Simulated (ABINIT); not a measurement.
# CsI (Pm-3m): Bethe-Salpeter spectra with ABINIT, part 2 of 3

Wanted: excitons and ε₂ of CsI (Pm-3m), with cost.

ABINIT 10.8.3; PBE and many-body steps on it, plane waves. Known limits of the many-body steps: not at the basis limit; no spin-orbit coupling; bindings not settled in the k mesh.

So far. Step 5 (Excitons): The lowest state lies at 4.995 eV, 0.750 eV under the direct gap. Step 6 (Triplet (no exchange term)): The lowest triplet lies at 4.969 eV; without spin-orbit coupling triplets are dark, so no spectrum is read.

## Step 7: Beyond Tamm-Dancoff

Level of this step: Bethe-Salpeter equation on PBE with a scissors shift, plane waves, norm-conserving pseudopotentials (ABINIT).

File run.abi:

```
acell 3*1.0 Angstrom
rprim 
  4.566700000000 0.000000000000 0.000000000000
  0.000000000000 4.566700000000 0.000000000000
  0.000000000000 0.000000000000 4.566700000000
ntypat 2
znucl 55 53
natom 2
typat 1 2
xred 
  0.000000000000 0.000000000000 0.000000000000
  0.500000000000 0.500000000000 0.500000000000
pp_dirpath "pseudos"
pseudos "Cs.upf, I.upf"
ecut 31
ngkpt 4 4 4
nshiftk 1
shiftk 0 0 0
kptopt 1
chksymbreak 0
istwfk *1
occopt 1
irdwfk 1
optdriver 99
bs_calctype 1
mbpt_sciss 1.776 eV
bs_loband 6
nband 12
bs_exchange_term 1
bs_coulomb_term 11
bs_coupling 1
bs_algorithm 1
bs_freq_mesh 0 10 0.1 eV
zcut 0.15 eV
ecuteps 4
ecutwfn 15.5
inclvkb 2
irdscr 1
indata_prefix "in"
outdata_prefix "out"
tmpdata_prefix "tmp"
```

The run is started by

```console
OMP_NUM_THREADS=1 mpirun -n 4 abinit run.abi > log
```

Numbers of over 12 decimals in the logs are rounded to 6 here.

What it wrote:

```text
.Version 10.8.3 of ABINIT. v10.8.2 released Aug 2026.

 Symmetries : space group Pm -3 m (#221); Bravais cP (primitive cubic)
[... echo of the input left out ...]
== DATASET  1 ==================================================================
-   mpi_nproc: 4, omp_nthreads: 1 (-1 if OMP is not activated)

--- !DatasetInfo
iteration_state: {dtset: 1, }
dimensions: {natom: 2, nkpt: 10, mband: 12, nsppol: 1, nspinor: 1, nspden: 1, mpw: 1888, }
cutoff_energies: {ecut:  15.5, pawecutdg:  -1.0, }
electrons: {nelect:   1.60000000E+01, charge:   0.00000000E+00, occopt:   1.00000000E+00, tsmear:   1.00000000E-02, }

 Exciton: Calculation of dielectric properties by solving the Bethe-Salpeter equation
 in frequency domain and reciprocal space on a transitions basis set.
 Based on a program developed by L. Reining, V. Olevano, F. Sottile,
 S. Albrecht, and G. Onida. Incorporated in ABINIT by M. Giantomassi.

.Using double precision arithmetic ; gwpc =  8

[... cell and pseudopotentials left out ...]
--------------------------------------------------------------------------------

 ==== K-mesh for the wavefunctions ====
 Number of points in the irreducible wedge :    10
[... list of points left out ...]
 Together with 48 symmetry operations and time-reversal symmetry
 yields    64 points in the full Brillouin Zone.

 ==== Q-mesh for the screening function ====
 Number of points in the irreducible wedge :    10
[... list of points left out ...]
 Together with 48 symmetry operations and time-reversal symmetry
 yields    64 points in the full Brillouin Zone.

 vcoul_init : cutoff-mode = AUXILIARY_FUNCTION
 q-points for optical limit:   1
     1)      0.000010    0.000020    0.000030
 setmesh: FFT mesh size selected  =    24x   24x   24
[...]
q = (  0.000000  0.000000  1.373477) [r.l.u.]
 q = (  1.373477  0.000000  0.000000) [r.l.u.]
 q = (  0.000000  1.373477  0.000000) [r.l.u.]
 q = (  0.000000  0.000000  1.373477) [r.l.u.]
 Number of electrons calculated from density =   15.9999; Expected =   16.0000
 average of density, n =  0.024895
 r_s =    2.1245
 omega_plasma =   15.2199 [eV]

. Writing resonant excitonic Hamiltonian on file out_BSR; file size=   0.00 [Gb].
. Writing coupling excitonic Hamiltonian on file out_BSC; file size=   0.00 [Gb].
. Direct diagonalization of the full excitonic Hamiltonian, Matrix size= 1536
. Using LAPACK sequential version to solve FHv = ev with H positive definite.
 First excitonic eigenvalue:    5.00 [eV].
 Last  excitonic eigenvalue:   10.29 [eV].

 GW  direct gap       5.74  0.00 [eV]
 EXC direct gap       5.00  0.00 [eV]
 EXC binding energy   0.75  0.00 [eV]

 Excitonic eigenvalues up to the GW energy gap [eV]
769 (  5.00  0.00)
770 (  5.00  0.00)
771 (  5.00  0.00)
[...]
782 (  5.74  0.00)
783 (  5.74  0.00)

 Macroscopic dielectric function:
 omega [eV] <KS_RPA_nlf>  <GW_RPA_nlf>  <BSE>
   0.0000   2.7374   0.0000   2.3361   0.0000   2.4486  -0.0000
   0.1000   2.7379   0.0016   2.3363   0.0007   2.4489   0.0011
   0.2000   2.7395   0.0031   2.3370   0.0014   2.4500   0.0021
[...]
0.8000   2.7714   0.0131   2.3508   0.0056   2.4715   0.0088
   0.9000   2.7806   0.0149   2.3548   0.0063   2.4777   0.0100

 Writing KS-RPA macroscopic dielectric function without local fields to file: out_RPA_NLF_MDF
 Writing GW-RPA macroscopic dielectric function without local fields to file: out_GW_NLF_MDF
 Writing EXC Macroscopic dielectric function to file: out_EXC_MDF

== END DATASET(S) ==============================================================
================================================================================

 -outvars: echo values of variables after computation  --------
           etotal      0.0000000000E+00
            nband          12
             nkpt          10
          spgroup         221
 [... the other variables as echoed above ...]

 Calculation completed.
```

The job ended after 55 s (4 MPI ranks of Arm Neoverse V1, shared host; peak memory 0.49 GiB).

Numbers from this step:

| Item | Value |
| --- | --- |
| direct gap of the transition levels | 5.745 eV |
| transitions in the window | 768 |
| lowest state | 5 eV |
| binding of the lowest state below the direct gap | 0.7450 eV |
| Coulomb term of one mesh cell | 0.7168 eV |

The binding is 1.0 times the screened Coulomb term of one mesh cell (0.72 eV), so it is not shown settled.

The lowest state lies at 5.000 eV, 0.745 eV under the direct gap.

## Step 8: RPA with local fields (no direct term)

run.abi: that of step 7 with these lines changed.

```diff
@@ -27,8 +27,8 @@
 bs_loband 6
-nband 12
+nband 15
 bs_exchange_term 1
-bs_coulomb_term 11
-bs_coupling 1
-bs_algorithm 1
-bs_freq_mesh 0 10 0.1 eV
+bs_coulomb_term 0
+bs_coupling 0
+bs_algorithm 2
+bs_freq_mesh 0 12 0.1 eV
 zcut 0.15 eV
@@ -38,2 +38,4 @@
 irdscr 1
+bs_haydock_niter 300
+bs_haydock_tol -0.02 0
 indata_prefix "in"
```

What it wrote:

```text
.Version 10.8.3 of ABINIT. v10.8.2 released Aug 2026.

 Symmetries : space group Pm -3 m (#221); Bravais cP (primitive cubic)
[... echo of the input left out ...]
== DATASET  1 ==================================================================
-   mpi_nproc: 4, omp_nthreads: 1 (-1 if OMP is not activated)

--- !DatasetInfo
iteration_state: {dtset: 1, }
dimensions: {natom: 2, nkpt: 10, mband: 15, nsppol: 1, nspinor: 1, nspden: 1, mpw: 1888, }
cutoff_energies: {ecut:  15.5, pawecutdg:  -1.0, }
[...]
0.1000   3.0021   0.0017   2.5552   0.0007   1.8163  -0.0174
   0.2000   3.0038   0.0033   2.5560   0.0015   1.8075  -0.0323
[...]
0.8000   3.0379   0.0139   2.5710   0.0061   1.7524  -0.0273
   0.9000   3.0478   0.0159   2.5754   0.0069   1.7526  -0.0227

== END DATASET(S) ==============================================================
================================================================================

 -outvars: echo values of variables after computation  --------
           etotal      0.0000000000E+00
            nband          15
             nkpt          10
          spgroup         221
 [... the other variables as echoed above ...]

 Calculation completed.
```

The job ended after 5.6 s (4 MPI ranks; peak memory 0.34 GiB; 22 s of CPU time).

Numbers from this step:

```
direct gap of the transition levels : 5.745 eV
transitions in the window           : 1344
```

## Step 9: Dielectric constant by perturbation theory

The response to a uniform field gives ε∞, a yardstick for the screening that GW builds on its mesh.

This step: DFT, PBE, linear response to an electric field, plane waves, norm-conserving pseudopotentials.

File run.abi:

```
acell 3*1.0 Angstrom
rprim 
  4.566700000000 0.000000000000 0.000000000000
  0.000000000000 4.566700000000 0.000000000000
  0.000000000000 0.000000000000 4.566700000000
ntypat 2
znucl 55 53
natom 2
typat 1 2
xred 
  0.000000000000 0.000000000000 0.000000000000
  0.500000000000 0.500000000000 0.500000000000
pp_dirpath "pseudos"
pseudos "Cs.upf, I.upf"
ecut 31
ngkpt 6 6 6
nshiftk 1
shiftk 0.5 0.5 0.5
chksymbreak 0
ndtset 3
nband 8
occopt 1
istwfk *1
nstep 60
tolwfr1 1e-18
iscf2 -3
rfelfd2 2
kptopt2 2
getwfk2 1
tolwfr2 1e-18
rfelfd3 3
kptopt3 2
getwfk3 1
getddk3 2
tolvrs3 1e-08
rfdir 1 1 1
nqpt2 1
nqpt3 1
qpt 0 0 0
prtwf3 0
prtden 0
optforces1 0
optstress1 0
kptopt1 1
indata_prefix "in"
outdata_prefix "out"
tmpdata_prefix "tmp"
```

What it wrote:

```text
.Version 10.8.3 of ABINIT. v10.8.2 released Aug 2026.

 DATASET    1 : space group Pm -3 m (#221); Bravais cP (primitive cubic)
[... echo of the input left out ...]
== DATASET  1 ==================================================================
-   mpi_nproc: 4, omp_nthreads: 1 (-1 if OMP is not activated)

--- !DatasetInfo
iteration_state: {dtset: 1, }
dimensions: {natom: 2, nkpt: 10, mband: 8, nsppol: 1, nspinor: 1, nspden: 1, mpw: 5313, }
cutoff_energies: {ecut:  31.0, pawecutdg:  -1.0, }
[...]
(from electric field response)
   if specified in the inputs, charge neutrality has been imposed
     j1       j2             matrix element
  dir pert dir pert     real part    imaginary part

[...]
2    2   3    4         0.0000000000         0.0000000000
   3    2   3    4        -1.3232591918         0.0000000000

== END DATASET(S) ==============================================================
================================================================================

 -outvars: echo values of variables after computation  --------
          spgroup         221
 [... the other variables as echoed above ...]

 Calculation completed.
```

It took 4.1 min on 4 MPI ranks; peak memory 0.59 GiB; 17 min of CPU time.

The field response gives a mean ε∞ of 3.35, which the model screening below takes as its input.

## Step 10: Model screening

This step: Bethe-Salpeter equation on PBE with a scissors shift, plane waves, norm-conserving pseudopotentials.

File run.abi:

```
acell 3*1.0 Angstrom
rprim 
  4.566700000000 0.000000000000 0.000000000000
  0.000000000000 4.566700000000 0.000000000000
  0.000000000000 0.000000000000 4.566700000000
ntypat 2
znucl 55 53
natom 2
typat 1 2
xred 
  0.000000000000 0.000000000000 0.000000000000
  0.500000000000 0.500000000000 0.500000000000
pp_dirpath "pseudos"
pseudos "Cs.upf, I.upf"
ecut 31
ngkpt 4 4 4
nshiftk 1
shiftk 0 0 0
kptopt 1
chksymbreak 0
istwfk *1
occopt 1
irdwfk 1
optdriver 99
bs_calctype 1
mbpt_sciss 1.776 eV
bs_loband 6
nband 15
bs_exchange_term 1
bs_coulomb_term 21
bs_coupling 0
bs_algorithm 2
bs_freq_mesh 0 12 0.1 eV
zcut 0.15 eV
ecuteps 4
ecutwfn 15.5
inclvkb 2
mdf_epsinf 3.35
irdden 1
bs_haydock_niter 300
bs_haydock_tol -0.02 0
indata_prefix "in"
outdata_prefix "out"
tmpdata_prefix "tmp"
```

What it wrote:

```text
.Version 10.8.3 of ABINIT. v10.8.2 released Aug 2026.

 Symmetries : space group Pm -3 m (#221); Bravais cP (primitive cubic)
[... echo of the input left out ...]
== DATASET  1 ==================================================================
-   mpi_nproc: 4, omp_nthreads: 1 (-1 if OMP is not activated)

--- !DatasetInfo
iteration_state: {dtset: 1, }
dimensions: {natom: 2, nkpt: 10, mband: 15, nsppol: 1, nspinor: 1, nspden: 1, mpw: 1888, }
cutoff_energies: {ecut:  15.5, pawecutdg:  -1.0, }
[...]
0.1000   3.0021   0.0017   2.5552   0.0007   2.7187   0.0011
   0.2000   3.0038   0.0033   2.5560   0.0015   2.7198   0.0022
[...]
0.8000   3.0379   0.0139   2.5710   0.0061   2.7416   0.0089
   0.9000   3.0478   0.0159   2.5754   0.0069   2.7479   0.0101

== END DATASET(S) ==============================================================
================================================================================

 -outvars: echo values of variables after computation  --------
           etotal      0.0000000000E+00
            nband          15
             nkpt          10
          spgroup         221
 [... the other variables as echoed above ...]

 Calculation completed.
```

Wall time 57 s (4 MPI ranks); peak memory 0.44 GiB.

Numbers from this step:

| Quantity | Value |
| --- | --- |
| direct gap of the transition levels | 5.745 eV |
| transitions in the window | 1344 |
| Coulomb term of one mesh cell | 0.6692 eV |

The ε₂ has structure finer than the step of the table below, so its rows give means over 1 eV, whole bins alone (the curve runs from 0 to 11.9 eV). Peaks (eV: height): BSE 5.1: 2.89, 6.0: 6.39, 8.2: 4.84, 10.0: 2.99; no electron-hole interaction 7.4: 6.37, 8.7: 7.53; Kohn-Sham, no shift 5.6: 6.33, 6.9: 7.36.

Mean over the three Cartesian directions of q; broadening 0.15 eV; transition window only. Limits: finite bands, cutoff and mesh; no spin-orbit coupling; exciton not shown settled in the k mesh. ε₂ against photon energy; means over each step:

| photon energy (eV) | BSE | no electron-hole interaction | Kohn-Sham, no shift |
| --- | --- | --- | --- |
| 1 | 0.0115 | 0.00779 | 0.0182 |
| 2 | 0.0271 | 0.0175 | 0.0461 |
| 3 | 0.0570 | 0.0324 | 0.126 |
| 4 | 0.161 | 0.0625 | 0.862 |
| 5 | 1.63 | 0.191 | 3.52 |
| 6 | 3.93 | 1.12 | 4.72 |
| 7 | 2.95 | 4.53 | 5.36 |
| 8 | 3.98 | 4.56 | 2.73 |
| 9 | 3.25 | 4.91 | 1.37 |
| 10 | 2.13 | 2.44 | 0.549 |
| 11 | 0.964 | 1.11 | 0.288 |

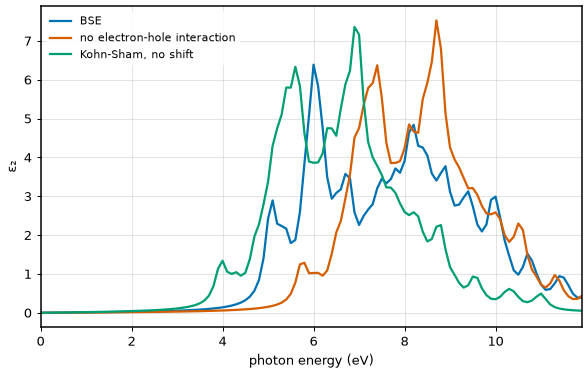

ε₂, plotted against photon energy.

## Step 11: Empty states on the mesh, 6×6×6 mesh, 22 bands

This step: DFT, PBE, plane waves, norm-conserving pseudopotentials.

File run.abi:

```
acell 3*1.0 Angstrom
rprim 
  4.566700000000 0.000000000000 0.000000000000
  0.000000000000 4.566700000000 0.000000000000
  0.000000000000 0.000000000000 4.566700000000
ntypat 2
znucl 55 53
natom 2
typat 1 2
xred 
  0.000000000000 0.000000000000 0.000000000000
  0.500000000000 0.500000000000 0.500000000000
pp_dirpath "pseudos"
pseudos "Cs.upf, I.upf"
ecut 31
ngkpt 6 6 6
nshiftk 1
shiftk 0.11 0.21 0.31
kptopt 3
chksymbreak 0
iscf -2
irdden 1
istwfk *1
nband 22
nbdbuf 4
tolwfr 1e-09
nstep 60
prtvol 0
indata_prefix "in"
outdata_prefix "out"
tmpdata_prefix "tmp"
```

What it wrote:

```text
.Version 10.8.3 of ABINIT. v10.8.2 released Aug 2026.

 Symmetries : space group Pm -3 m (#221); Bravais cP (primitive cubic)
[... echo of the input left out ...]
== DATASET  1 ==================================================================
-   mpi_nproc: 4, omp_nthreads: 1 (-1 if OMP is not activated)

--- !DatasetInfo
iteration_state: {dtset: 1, }
dimensions: {natom: 2, nkpt: 216, mband: 22, nsppol: 1, nspinor: 1, nspden: 1, mpw: 5328, }
cutoff_energies: {ecut:  31.0, pawecutdg:  -1.0, }
[...]
-0.69849   -0.34095   -0.20993   -0.20968   -0.20947    0.04493    0.04668    0.04707
   0.19713    0.20628    0.20748    0.33464    0.33550    0.33893    0.41836    0.42508
   0.47565    0.48011    0.48521    0.48874    0.49763    0.50571
 prteigrs : prtvol=0 or 1, do not print more k-points.

== END DATASET(S) ==============================================================
================================================================================

 -outvars: echo values of variables after computation  --------
            nband          22
             nkpt         216
          spgroup         221
 [... the other variables as echoed above ...]

 Calculation completed.
```

Run time: 4 min. Hardware: 4 MPI ranks; peak memory 0.65 GiB.

This step gave:

```
gap                                                           : 4.003 eV
k of the valence top                                          : 0.0183, -0.465, -0.4483
k of the conduction bottom                                    : 0.0183, 0.035, 0.0517
least direct gap                                              : 4.083 eV
k points computed                                             : 216
lowest point of the top converged band, above the valence top : 10.04 eV
```

On this mesh the gap is 4.003 eV.

## Step 12: Denser, shifted k mesh (6×6×6)

This step: Bethe-Salpeter equation on PBE with a scissors shift, plane waves, norm-conserving pseudopotentials.

run.abi: that of step 11 with these lines changed.

```diff
@@ -20,10 +20,23 @@
 chksymbreak 0
-iscf -2
+istwfk *1
+occopt 1
+irdwfk 1
+optdriver 99
+bs_calctype 1
+mbpt_sciss 1.776 eV
+bs_loband 6
+nband 16
+bs_exchange_term 1
+bs_coulomb_term 21
+bs_coupling 0
+bs_algorithm 2
+bs_freq_mesh 0 12 0.1 eV
+zcut 0.15 eV
+ecuteps 3
+ecutwfn 15.5
+inclvkb 2
+mdf_epsinf 3.35
 irdden 1
-istwfk *1
-nband 22
-nbdbuf 4
-tolwfr 1e-09
-nstep 60
-prtvol 0
+bs_haydock_niter 300
+bs_haydock_tol -0.02 0
 indata_prefix "in"
```

What it wrote:

```text
.Version 10.8.3 of ABINIT. v10.8.2 released Aug 2026.

 Symmetries : space group Pm -3 m (#221); Bravais cP (primitive cubic)
[... echo of the input left out ...]
== DATASET  1 ==================================================================
-   mpi_nproc: 4, omp_nthreads: 1 (-1 if OMP is not activated)

--- !DatasetInfo
iteration_state: {dtset: 1, }
dimensions: {natom: 2, nkpt: 216, mband: 16, nsppol: 1, nspinor: 1, nspden: 1, mpw: 1887, }
cutoff_energies: {ecut:  15.5, pawecutdg:  -1.0, }
[...]
0.1000   3.0322   0.0016   2.5927   0.0007   2.7851   0.0011
   0.2000   3.0337   0.0031   2.5934   0.0014   2.7862   0.0022
[...]
0.8000   3.0654   0.0129   2.6078   0.0059   2.8081   0.0089
   0.9000   3.0746   0.0147   2.6120   0.0066   2.8144   0.0101

== END DATASET(S) ==============================================================
================================================================================

 -outvars: echo values of variables after computation  --------
           etotal      0.0000000000E+00
            nband          16
             nkpt         216
          spgroup         221
 [... the other variables as echoed above ...]

 Calculation completed.
```

The job ended after 13 min (4 MPI ranks; peak memory 2.9 GiB; 51 min of CPU time).

Numbers from this step:

* direct gap of the transition levels: 5.860 eV
* transitions in the window: 5184
* Coulomb term of one mesh cell: 0.4462 eV

## Step 13: Empty states on the mesh, 6×6×6 mesh, 22 bands

This step: DFT, PBE, plane waves, norm-conserving pseudopotentials.

run.abi: that of step 12 with these lines changed.

```diff
@@ -20,23 +20,10 @@
 chksymbreak 0
+iscf -2
+irdden 1
 istwfk *1
-occopt 1
-irdwfk 1
-optdriver 99
-bs_calctype 1
-mbpt_sciss 1.776 eV
-bs_loband 6
-nband 16
-bs_exchange_term 1
-bs_coulomb_term 21
-bs_coupling 0
-bs_algorithm 2
-bs_freq_mesh 0 12 0.1 eV
-zcut 0.15 eV
-ecuteps 3
-ecutwfn 15.5
-inclvkb 2
-mdf_epsinf 3.35
-irdden 1
-bs_haydock_niter 300
-bs_haydock_tol -0.02 0
+nband 22
+nbdbuf 4
+tolwfr 1e-09
+nstep 60
+prtvol 0
 indata_prefix "in"
```

What it wrote:

```text
.Version 10.8.3 of ABINIT. v10.8.2 released Aug 2026.

 Symmetries : space group Pm -3 m (#221); Bravais cP (primitive cubic)
[... echo of the input left out ...]
== DATASET  1 ==================================================================
-   mpi_nproc: 4, omp_nthreads: 1 (-1 if OMP is not activated)

--- !DatasetInfo
iteration_state: {dtset: 1, }
dimensions: {natom: 2, nkpt: 216, mband: 22, nsppol: 1, nspinor: 1, nspden: 1, mpw: 5328, }
cutoff_energies: {ecut:  31.0, pawecutdg:  -1.0, }
[...]
-0.69849   -0.34095   -0.20993   -0.20968   -0.20947    0.04493    0.04668    0.04707
   0.19713    0.20628    0.20748    0.33464    0.33550    0.33893    0.41836    0.42508
   0.47565    0.48011    0.48521    0.48874    0.49763    0.50571
 prteigrs : prtvol=0 or 1, do not print more k-points.

== END DATASET(S) ==============================================================
================================================================================

 -outvars: echo values of variables after computation  --------
            nband          22
             nkpt         216
          spgroup         221
 [... the other variables as echoed above ...]

 Calculation completed.
```

The job ended after 4 min (4 MPI ranks; peak memory 0.65 GiB).

This step gave:

| Property | Result |
| --- | --- |
| gap | 4.003 eV |
| k of the valence top | 0.0183, -0.465, -0.4483 |
| k of the conduction bottom | 0.0183, 0.035, 0.0517 |
| least direct gap | 4.083 eV |
| k points computed | 216 |
| lowest point of the top converged band, above the valence top | 10.04 eV |

On this mesh the gap is 4.003 eV.

[end of part 2 of 3]

[Paths, hosts, dates, memory and timing lines, banners, echoed tables and standing remarks are left out of the program output.]

[Logs are printed without paths, hosts, clocks, repeated set-up lines and the standing remarks that a program may print on its own settings, such as how far it seeks lower states.]

[Runs of the session that timed out or met a known fault of the program may be left out.]

[Hosts, paths, dates, database ids (printed as entryN), source tags and the programs' standing remarks are cut or masked in the printed files.]

[G0W0 gaps are taken among the corrected bands and points alone; a level outside them can change the order at an edge.]

[Where the unnamed code stands beside ABINIT at settings called matched, ABINIT's density can come from a denser mesh and the files from another edition; pairs whose starting gaps differed by over 0.03 eV were left out, so agreement reads better than it is.]
